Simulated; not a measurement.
# In₂Te₃: crystal structure

In₂Te₃ in the orthorhombic space group Imm2; a = 4.317 Å, b = 12.874 Å and c = 6.064 Å. This is the relaxed structure, by LDA.

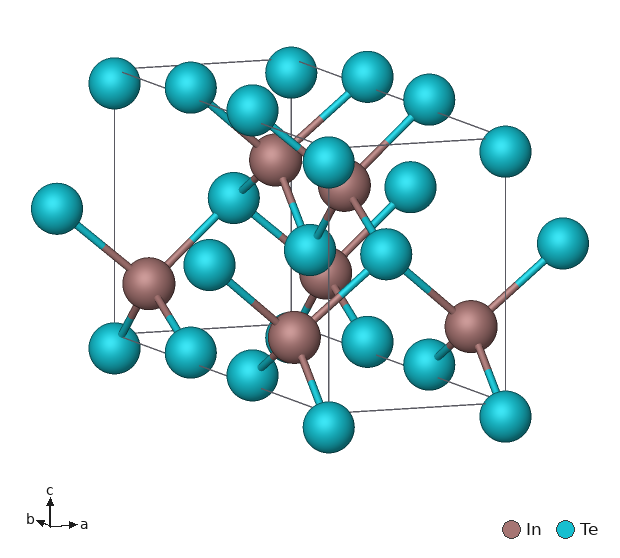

Thin lines mark the conventional cell. Atoms beyond the cell are drawn where they complete the neighbours of those inside.

Each In has four Te neighbours, 2.72–2.82 Å away, at the corners of a tetrahedron. The InTe₄ tetrahedra share corners with one another. The bonds link all atoms into one three-dimensional net.

With 2 formula units in a cell of 337.0 Å³ the density is 6.04 g/cm³.

Measured cost: 4.6 min on 8 threads of Arm Neoverse V2, shared host (cell relaxation, LDA, In2Te3, 5 atoms, k-mesh 8×8×8, cutoff 1120 eV).
